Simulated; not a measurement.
# GdCuSb₂: which moments are parallel?

GdCuSb₂, tetragonal, space group P4/nmm (No. 129). Collinear spins, PBEsol+U. Red arrows stand for moments up, blue ones for moments down; the arrows' direction in space is only a way to draw them. Other atoms are drawn small. Thin lines mark a cell that repeats in the calculation.

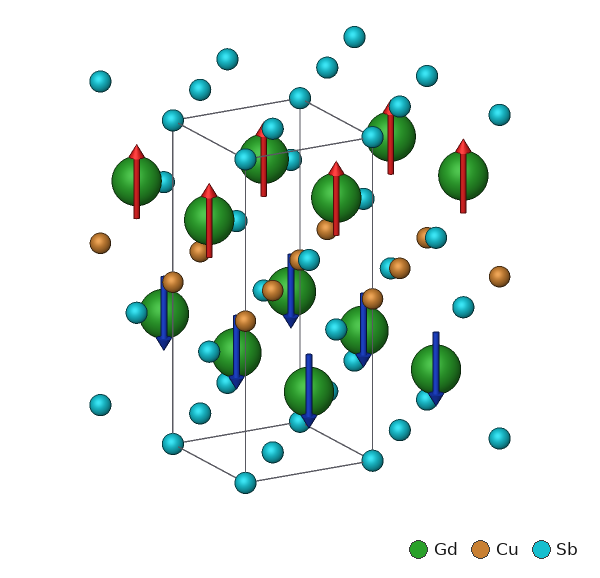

The Gd atoms carry 7.11 μB each, as the program attributes them to the atoms. Counted once each, as many moments point up as down, so the order is antiferromagnetic; the picture shows some atoms more than once. Seen from any one Gd atom, all four Gd at 4.30 Å are parallel; all four Gd at 5.81 Å are antiparallel; all four Gd at 5.90 Å are antiparallel. One run doesn't tell whether another order has a lower energy.

Cost of the run (SCF, PBEsol+U, spin-polarised, GdCuSb2, 8 atoms, k-mesh 10×10×6, cutoff 420 eV): 2.1 min of wall time on 4 threads of Arm Neoverse V2, shared host.
